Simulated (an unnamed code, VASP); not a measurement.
# FeC2S2N2: VASP beside the unnamed code

One calculation is typed for both programs; each brings its own data sets and cutoff. How far apart do they land? The cell is taken from a series of runs on this material, whose earlier steps may have relaxed or scaled it; both programs get it as it stands.

Program: the unnamed code. Level of theory: plane waves, with VASP 6.6.1 beside it; single point at PBE. Results are calculated unless marked as measured.

### Step 1. Set-up

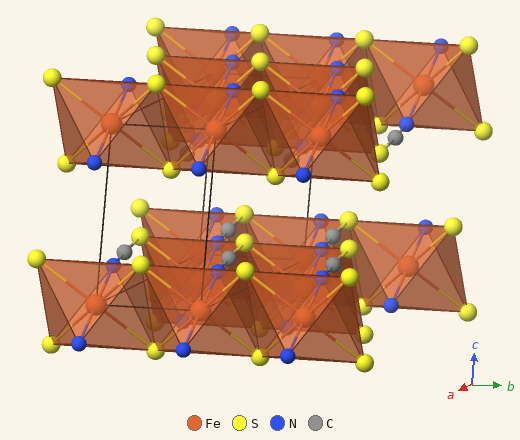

The cell as given, slightly off an axis (iron orange, sulfur yellow, nitrogen blue, carbon grey). 1×2×1 cells are drawn. This picture shows the conventional cell, with its axes. Some periodic images of atoms are drawn too.

### Step 2. The unnamed code: single point, PBE

The unnamed code runs on its default PAW (the set named soft_2) files.

With cell and atoms fixed, the geometry can't cause a difference; cores, projectors, grids and the points listed under the comparison can.

The input, input.yaml:

```yaml
crystal:
  lattice:
    - [5.315, -1.871, 0.0]
    - [5.315, 1.871, 0.0]
    - [-1.6003469016, 0.0, 5.9567704165]
  atoms:
    - { symbol: Fe, position: [0.0, 0.0, 0.0], spin: 3.0 }
    - { symbol: S, position: [0.3897, 0.3897, 0.7332] }
    - { symbol: S, position: [0.6103, 0.6103, 0.2668] }
    - { symbol: "N", position: [0.14037, 0.14037, 0.82342] }
    - { symbol: "N", position: [0.85963, 0.85963, 0.17658] }
    - { symbol: C, position: [0.24139, 0.24139, 0.778] }
    - { symbol: C, position: [0.75861, 0.75861, 0.222] }
hamiltonian:
  xc: pbe
  pseudopotentials: { kind: paw }
magnetization:
  spin_polarized: true
kpoints:
  mp_grid: { grid: [9, 9, 6] }
scf:
  occupations: { method: gaussian, width: 0.05 }
  n_extra_bands: 8
output:
  forces: true
  stress: true
  eigenvalues: true
```

Launch:

```console
$ dft run input.yaml --threads 4 --pin off --max-ram 9216MiB --backend cpu --events-out ev --progress --plain --runs-dir out
```

Numbers of over 12 decimals in the logs are rounded to 6 here.

Log:

```text
Warning: the band count 31 (scf.n_extra_bands) hosts the net moment |M| = 3.0000 μB (N_el = 46) but caps the reachable moment at 2·n_bands − N_el = 16.0000 μB, below the 32 bands that the automatic rule leaves for it — a moment growing past the seed, or the majority channel's smearing tail, pins there with fewer empty majority states than that count leaves; raise or omit scf.n_extra_bands unless the cap is intended
scf.n_extra_bands = 8 over 23 filled bands (N_el = 46.0): the run solves 31 bands
Engine: dft, x86_64-unknown-linux-gnu
Pseudopotentials: kind: paw
Pseudopotential: Fe, paw, valence charge 16, recommended cutoff 420 eV (normal), Fe.paw
Pseudopotential: S, paw, valence charge 6, recommended cutoff 420 eV (normal), S.paw
Pseudopotential: N, paw, valence charge 5, recommended cutoff 420 eV (normal), N.paw
Pseudopotential: C, paw, valence charge 4, recommended cutoff 420 eV (normal), C.paw
Functional definition: PBE
  parameter kappa = 0.804
  parameter beta = 0.066725
  exchange = pbe_x(kappa = kappa, mu = beta*pi^2/3)
  correlation = pbe_c(beta = beta)
Crystal: 7 atoms, lattice volume = 118.473 Å³
Basis set: ecut = 420 eV, 2311 PW (Γ), exchange–correlation on 80×80×90 points (8 copies of the dense FFT grid, shifted against one another)
Bands: 31, of which v1, the nominal top of the filled ones, is band 23 counted from 1 (22 counted from 0)
Symmetry: 4 space group operations
Space group: C2/m (ITA 12), of the structure as read, at distance tolerance 4.9e-5 Å
Magnetic group: BNS 12.58 (UNI 65), of the structure as read, at distance tolerance 4.9e-5 Å
k-points: 140 of 486
Non-local potential: Fe, projectors of the file, l = 0: 3, l = 1: 2, l = 2: 3, l = 3: 1
Non-local potential: S, projectors of the file, l = 0: 2, l = 1: 2, l = 2: 2
Non-local potential: N, projectors of the file, l = 0: 2, l = 1: 2, l = 2: 1
Non-local potential: C, projectors of the file, l = 0: 2, l = 1: 2, l = 2: 1
PAW form: soft (Blöchl's): semilocal exchange-correlation on the pseudo side does not see the compensation charge
PAW one-centre angular grid: Fe, 590 points (default); XC on 64 Gauss nodes
PAW one-centre angular grid: S, 110 points (default); XC on 64 Gauss nodes
PAW one-centre angular grid: N, 110 points (default); XC on 64 Gauss nodes
PAW one-centre angular grid: C, 110 points (default); XC on 64 Gauss nodes
Initial density: superposition of atomic densities (chi_scale 0.1, normalization cell, long waves kept (reshape's long-wave potential 0.19 eV rms))
Starting moments: Σ|m| = 3 μB on 1 of 7 sites
Initial wavefunctions: pseudopotential atomic-orbital guess
Functional: x = pbe(κ = 0.804, μ = 0.219515), c = pbe(β = 0.066725)
SCF iter   1: F=—  HF=-7554.444443 eV  |F-HF|=—  |Δ(HF+E_count)|=         —  Δρ=6.90e-2 (↑6.62e-2 ↓6.90e-2)  dr2=2.48e1  dr2_m=9.58e-2  M=2.753 μB ∫|m|=2.768 μB  β_m=0.30  ethr=3.10e-3  ⟨swp⟩=7.0  Hψ=42224  notcnv=0
Mixer restart at iter 1: flushing history
preconditioner: auto → Kerker (q_TF=auto, 2.330 Å⁻¹)  [metal: Δε(μ)=0.002 eV  Ē_g=10.334 eV  σ=0.050 eV  W_gap=0.02  n_scr=24 (ndim 8)  ℏωp=21.0 eV  f_vac=0.036  D(μ)=10.54/eV (n_scr^D=132)]
spin=Collinear: Kerker preconditioning applied to the charge; magnetization (m = ρ↑ − ρ↓) channel mixes plain (no charge-response kernel on spin).
SCF iter   2: F=—  HF=-7554.074352 eV  |F-HF|=—  |Δ(HF+E_count)|=   3.70e-1  Δρ=4.15e-2 (↑4.15e-2 ↓3.36e-2)  dr2=4.43e0  dr2_m=7.05e-1  M=3.930 μB ∫|m|=3.934 μB  β_m=0.35  ethr=3.10e-3  ⟨swp⟩=3.2  Hψ=20538  notcnv=0  defer=590
SCF iter   3: F=—  HF=-7553.378469 eV  |F-HF|=—  |Δ(HF+E_count)|=   6.96e-1  Δρ=2.53e-2 (↑2.53e-2 ↓2.23e-2)  dr2=2.02e0  dr2_m=2.86e-1  M=4.000 μB ∫|m|=4.009 μB  β_m=0.55  ethr=3.10e-3  ⟨swp⟩=2.9  Hψ=17384  notcnv=0  defer=619
SCF iter   4: F=—  HF=-7552.779987 eV  |F-HF|=—  |Δ(HF+E_count)|=   5.98e-1  Δρ=6.87e-3 (↑5.55e-3 ↓6.87e-3)  dr2=2.80e-1  dr2_m=2.09e-3  M=4.000 μB ∫|m|=4.041 μB  β_m=0.61  ethr=3.10e-3  ⟨swp⟩=2.3  Hψ=15968  notcnv=0  defer=621
SCF iter   5: F=—  HF=-7552.782629 eV  |F-HF|=—  |Δ(HF+E_count)|=         —  Δρ=4.26e-3 (↑2.75e-3 ↓4.26e-3)  dr2=8.88e-2  dr2_m=2.00e-3  M=4.000 μB ∫|m|=4.049 μB  β_m=0.61  ethr=6.08e-4  ⟨swp⟩=2.6  Hψ=14627  notcnv=0  defer=643
Mixer restart at iter 5: flushing history
SCF iter   6: F=—  HF=-7552.796459 eV  |F-HF|=—  |Δ(HF+E_count)|=   1.38e-2  Δρ=2.55e-3 (↑1.79e-3 ↓2.55e-3)  dr2=4.35e-2  dr2_m=1.52e-3  M=4.000 μB ∫|m|=4.049 μB  β_m=0.81  ethr=1.93e-4  ⟨swp⟩=2.4  Hψ=11580  notcnv=0  defer=643
SCF iter   7: F=—  HF=-7552.807679 eV  |F-HF|=—  |Δ(HF+E_count)|=   1.12e-2  Δρ=2.06e-3 (↑1.92e-3 ↓2.06e-3)  dr2=2.17e-2  dr2_m=1.11e-4  M=4.000 μB ∫|m|=4.051 μB  β_m=0.70  ethr=9.46e-5  ⟨swp⟩=2.0  Hψ=14559  notcnv=0  defer=643
SCF iter   8: F=—  HF=-7552.806931 eV  |F-HF|=—  |Δ(HF+E_count)|=   7.48e-4  Δρ=8.39e-4 (↑5.21e-4 ↓8.39e-4)  dr2=3.24e-3  dr2_m=7.99e-5  M=4.000 μB ∫|m|=4.051 μB  β_m=0.85  ethr=4.71e-5  ⟨swp⟩=2.2  Hψ=15147  notcnv=0  defer=650
SCF iter   9: F=—  HF=-7552.808263 eV  |F-HF|=—  |Δ(HF+E_count)|=   1.33e-3  Δρ=7.19e-4 (↑7.19e-4 ↓6.78e-4)  dr2=1.71e-3  dr2_m=3.43e-5  M=4.000 μB ∫|m|=4.052 μB  β_m=0.75  ethr=7.04e-6  ⟨swp⟩=2.0  Hψ=14965  notcnv=0  defer=654
SCF iter  10: F=—  HF=-7552.808198 eV  |F-HF|=—  |Δ(HF+E_count)|=   6.47e-5  Δρ=3.51e-4 (↑1.63e-4 ↓3.51e-4)  dr2=3.21e-4  dr2_m=2.08e-5  M=4.000 μB ∫|m|=4.052 μB  β_m=0.75  ethr=3.72e-6  ⟨swp⟩=2.0  Hψ=17276  notcnv=0  defer=652
SCF iter  11: F=—  HF=-7552.808270 eV  |F-HF|=—  |Δ(HF+E_count)|=   7.19e-5  Δρ=2.19e-4 (↑7.73e-5 ↓2.19e-4)  dr2=6.37e-5  dr2_m=1.16e-5  M=4.000 μB ∫|m|=4.053 μB  β_m=0.88  ethr=6.98e-7  ⟨swp⟩=2.5  Hψ=13064  notcnv=0  defer=648
SCF iter  12: F=—  HF=-7552.808327 eV  |F-HF|=—  |Δ(HF+E_count)|=   5.68e-5  Δρ=1.52e-4 (↑3.51e-5 ↓1.52e-4)  dr2=1.45e-5  dr2_m=5.77e-6  M=4.000 μB ∫|m|=4.053 μB  β_m=0.94  ethr=1.38e-7  ⟨swp⟩=2.0  Hψ=15141  notcnv=0  defer=651
SCF iter  13: F=—  HF=-7552.808359 eV  |F-HF|=—  |Δ(HF+E_count)|=   3.27e-5  Δρ=8.58e-5 (↑1.88e-5 ↓8.58e-5)  dr2=5.52e-6  dr2_m=1.74e-6  M=4.000 μB ∫|m|=4.053 μB  β_m=0.97  ethr=3.16e-8  ⟨swp⟩=2.0  Hψ=15145  notcnv=0  defer=652
SCF iter  14: F=—  HF=-7552.808370 eV  |F-HF|=—  |Δ(HF+E_count)|=   1.12e-5  Δρ=2.90e-5 (↑1.27e-5 ↓2.90e-5)  dr2=2.38e-6  dr2_m=1.85e-7  M=4.000 μB ∫|m|=4.053 μB  β_m=0.98  ethr=1.20e-8  ⟨swp⟩=2.0  Hψ=15163  notcnv=0  defer=651
SCF iter  15: F=—  HF=-7552.808372 eV  |F-HF|=—  |Δ(HF+E_count)|=   1.52e-6  Δρ=1.45e-5 (↑5.06e-6 ↓1.45e-5)  dr2=5.05e-7  dr2_m=5.01e-8  M=4.000 μB ∫|m|=4.053 μB  β_m=0.99  ethr=5.18e-9  ⟨swp⟩=2.0  Hψ=14967  notcnv=0  defer=651
SCF iter  16: F=—  HF=-7552.808372 eV  |F-HF|=—  |Δ(HF+E_count)|=   3.08e-7  Δρ=3.85e-6 (↑3.36e-6 ↓3.85e-6)  dr2=7.97e-8  dr2_m=1.98e-9  M=4.000 μB ∫|m|=4.053 μB  β_m=1.00  ethr=1.10e-9  ⟨swp⟩=2.0  Hψ=15163  notcnv=0  defer=651
SCF iter  17: F=-7552.808372 eV  HF=-7552.808372 eV  |F-HF|=5.34e-9  |Δ(HF+E_count)|=   2.60e-8  Δρ=1.97e-6 (↑1.97e-6 ↓1.49e-6)  dr2=1.46e-8  dr2_m=7.35e-10  M=4.000 μB ∫|m|=4.053 μB  ethr=1.73e-10  ⟨swp⟩=9.1  Hψ=41464  notcnv=0
SCF 1 converged in 17 iterations: F = -7552.808372 eV  dr2 = 1.46e-8
  greatest PAW one-centre occupation: 1.004 electrons in one spin orbital (limit 2), on the Fe atom at site 0 (counted from 0), in its partial waves of l = 1
SCF converged after 17 iterations
Magnetization: 4.0000 μB (25.0000 up, 21.0000 down)
Absolute magnetization: 4.0537 μB (∫|ρ↑−ρ↓|, with the PAW one-centre terms)
Spin contamination: 0.0355 ħ² per cell (⟨S²⟩ above its minimum at these occupations)
Per-site moments (μB) at R_I (Å): [(3.211468, 0.850993), (0.053164, 0.688749), (0.053164, 0.688749), (0.034840, 0.485934), (0.034840, 0.485934), (0.00192227, 0.485934), (0.00192227, 0.485934)]
Free energy (F): -7552.808372 eV
Harris-Foulkes:  -7552.808372 eV  (|F-HF|=5.34e-9)
Internal energy: -7552.805369 eV  (E = F + TS)
E sigma→0 (E₀):  -7552.806871 eV
Entropy (-TS):   -0.003003 eV (-0.429 meV/atom)
Fermi energy:    4.569350 eV
--- Per-component energies (eV) ---
  E_band       = -552.030680
  E_kinetic    = 983.622022
  E_local      = -5261.502188  (includes V_loc(G=0)·N_el)
  E_nonlocal   = 436.111722
  E_hartree    = 2119.690558
  E_xc         = -517.449601
  E_vxc        = -583.310944  (∫ρ·V_xc dr)
  E_paw        = -3024.427138  (= ΣΔE_a)
  E_vpaw       = -366.338636  (= ΣTr[D̂ρ^β])
  E_aug_tail   = 0.001045  (compensation charges beyond the density's cutoff)
  E_ewald      = -2288.851790
  E_smearing   = -0.003003  (= −TS)
  E_closure    = -0.000000  (closes the sum)
  Σ components = -7552.808372   (vs F -7552.808372, Δ=0.00e0)
--- Forces (eV/Å), atoms counted from 1 ---
  atom   1  Fe    -0.00000000     0.00000000    -0.00000000
  atom   2  S     -0.70226322     0.00000000     0.00168133
  atom   3  S      0.70226322     0.00000000    -0.00168133
  atom   4  N     -0.14397187     0.00000000     0.11642357
  atom   5  N      0.14397187     0.00000000    -0.11642357
  atom   6  C      0.37568596     0.00000000     0.15853691
  atom   7  C     -0.37568596     0.00000000    -0.15853691
  max |Σ_I F_I| component: 2.78e-17 eV/Å
--- Stress (GPa, compression-positive) ---
       -4.169034      -0.000000       1.988963
       -0.000000       0.470017      -0.000000
        1.988965      -0.000000       0.739079
  P = ⅓ Tr σ = -0.9866 GPa (-9.866 kbar)
--- Band table (eV; the first three rows and the last of 280) ---
  k-point 0 ↑: bands = [... 19 lower, 1.8768, 2.0421, 2.1465, 2.2852, 3.9676, 4.0315, 7.1667, 7.5215, ... 4 higher]
  k-point 1 ↑: bands = [... 19 lower, 1.8258, 2.0456, 2.1559, 2.2735, 3.9993, 4.0372, 7.3024, 7.5479, ... 4 higher]
  k-point 2 ↑: bands = [... 19 lower, 1.7470, 2.0600, 2.1675, 2.2736, 4.0392, 4.0482, 7.6029, 7.7173, ... 4 higher]
  k-point 139 ↓: bands = [... 19 lower, 2.8853, 4.3413, 4.4228, 5.0822, 5.9347, 6.3047, 8.0278, 8.3003, ... 4 higher]
```

It took 9.4 s on 4 threads of AMD EPYC 9R45 (Zen 5), shared host; peak memory 1 GiB.

In the SCF lines HF is the Harris–Foulkes energy and dr2 the Hartree energy of the density residual, in eV; the loop may stop once dr2 is under the threshold and the program's other checks hold. Hψ counts applications of the Hamiltonian.

The run ends at a pressure of -0.99 GPa, with forces up to 0.70 eV/Å.

(Continued in part 2 of 2.)

[Lines on the potential files, build, host, timing and source positions are cut from VASP's logs without a mark.]

[Logs are printed without paths, hosts, clocks, repeated set-up lines and the standing remarks that a program may print on its own settings, such as how far it seeks lower states.]

[Hosts, paths, dates, database ids (printed as entryN), source tags and the programs' standing remarks are cut or masked in the printed files.]
